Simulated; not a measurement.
## Electronic structure of LaFe$_{2}$P$_{2}$ in real space

The calculation's input:

```
crystal:
  lattice:
    - [-1.905418596, 1.905418596, 5.546506874]
    - [1.905418596, -1.905418596, 5.546506874]
    - [1.905418596, 1.905418596, -5.546506874]
  atoms:
    - { symbol: La, position: [0.0, 0.0, 0.0] }
    - { symbol: Fe, position: [0.25, 0.75, 0.5], spin: 3.0 }
    - { symbol: Fe, position: [0.75, 0.25, 0.5], spin: 3.0 }
    - { symbol: P, position: [0.34774256, 0.34774256, 0.0] }
    - { symbol: P, position: [0.65225744, 0.65225744, 0.0] }
hamiltonian:
  xc: pbe
  pseudopotentials: { kind: paw }
magnetization:
  spin_polarized: true
kpoints:
  mp_grid: { grid: [10, 10, 10] }
scf:
  occupations: { method: fermi_dirac, width: 0.05 }
output:
  forces: true
  stress: true
  eigenvalues: true
  write_density: true
  write_potential: true
  elf: true
  volumetric_format: npy
```

Run with:

```sh
dft run input.yaml --threads 2 --pin off --max-ram 5120MiB --backend cpu --events-out ev --progress --plain --runs-dir out
```

Below, planes, directions and counts refer to the conventional cell (a = 3.81 Å, b = 3.81 Å, c = 11.09 Å, α = 90.00°, β = 90.00°, γ = 90.00°).

Space group I4/mmm; a structure from a database of computed crystals, not necessarily the ambient phase; not relaxed (largest force 0.3 eV/Å); the program warned that a starting moment wasn't kept; spin-polarised, but the moments vanished.

These are results of an electronic-structure code, Kohn-Sham DFT of a periodic cell, PBE, built-in PAW, not measurements.

In a PAW calculation such maps are meaningful between the atoms, not at the nuclei.

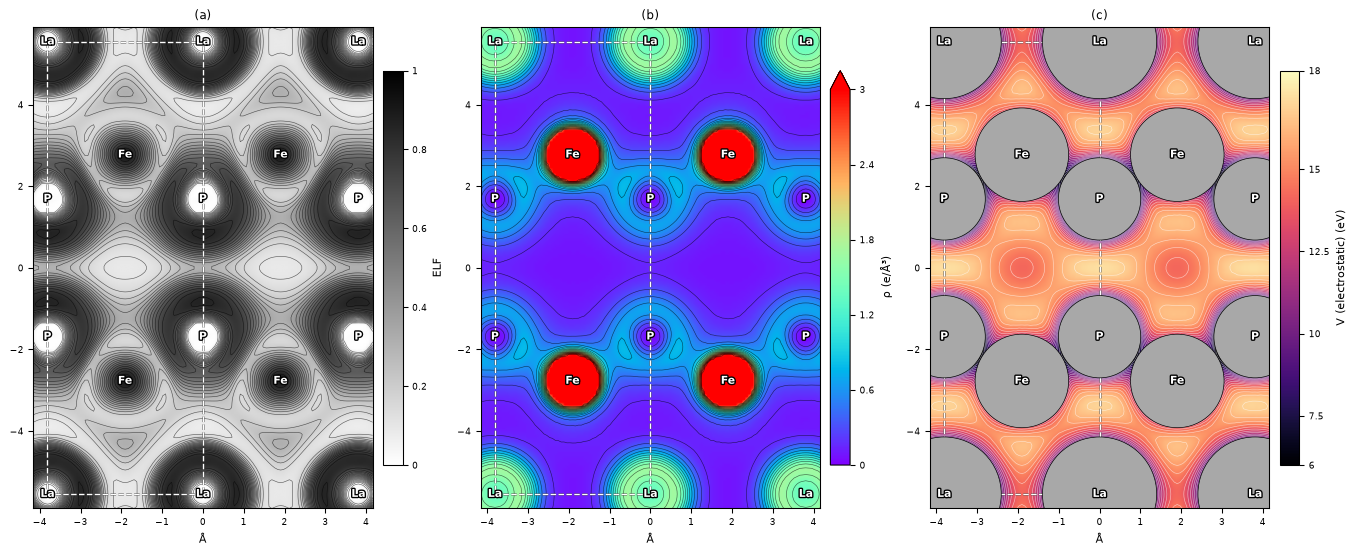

Figure 1. (a) ELF; (b) valence electron density; (c) electrostatic potential energy of an electron on the (010) plane of the conventional cell. Grey discs cover the atomic cores in the potential map.

Describe what can be read from this map.

Answer. The plane passes through La, Fe and P nuclei.
Fe–P (2.19 Å): the density is about 0.66 e/Å³ at the midpoint; the ELF peaks at about 0.75 in the valence shell of P, 0.8 Å from its nucleus, and is about 0.45 at the midpoint.
La–Fe (3.36 Å): ρ at the midpoint is about 0.13 e/Å³; the ELF is about 0.15 at the midpoint; no localised pair shows between them.
Between the atoms the lowest density in this plane is 0.08 e/Å³.
The features right at La and Fe lie inside the PAW spheres, where the map follows smoothed inner orbitals and isn't to be read closely.
Outside the cores the potential energy rises away from the atoms and is highest about 1.7 Å from the nearest atoms; its zero is arbitrary.

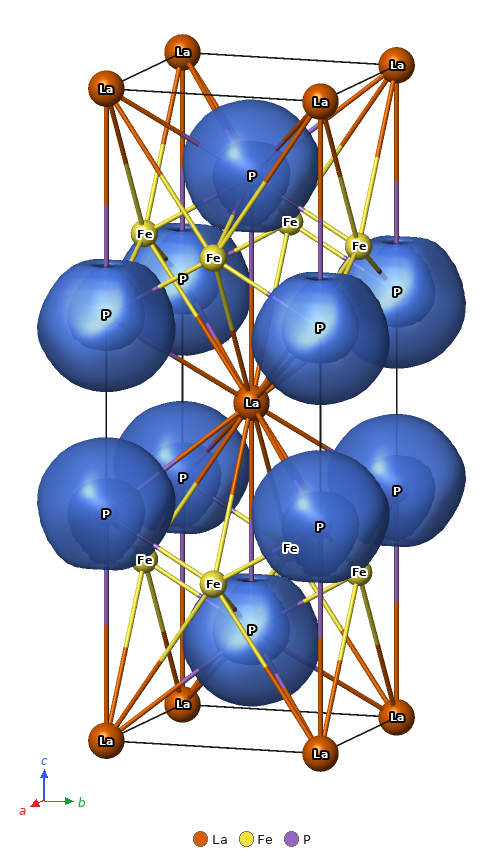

Figure 2. Isosurface of the ELF at 0.65 (blue), seen slightly off an axis. Only the valence region is drawn (cores and ρ < 0.01 e/Å³ removed). Sticks mark near contacts.

Where are the electrons localised?

Answer. The surface consists of four regions wrapped around P (the valence shell of each), counted in one cell of 10 atoms. Any copies at cell faces, edges or corners count once. Profiles from the grid: La–P (3.18 Å): the ELF peaks at about 0.80 in the valence shell of P, 0.9 Å from its nucleus, and drops to about 0.10 between the two atoms.

Does the calculation give a band gap?

Answer. It is gapless in this calculation (a metal or semimetal).

The PBE single point behind this (5 atoms in its input) took 28 s of wall time on 2 threads of AMD EPYC 7B13 (Zen 3), with a peak memory of 0.8 GiB. The host was shared with other jobs. The program was a development build.
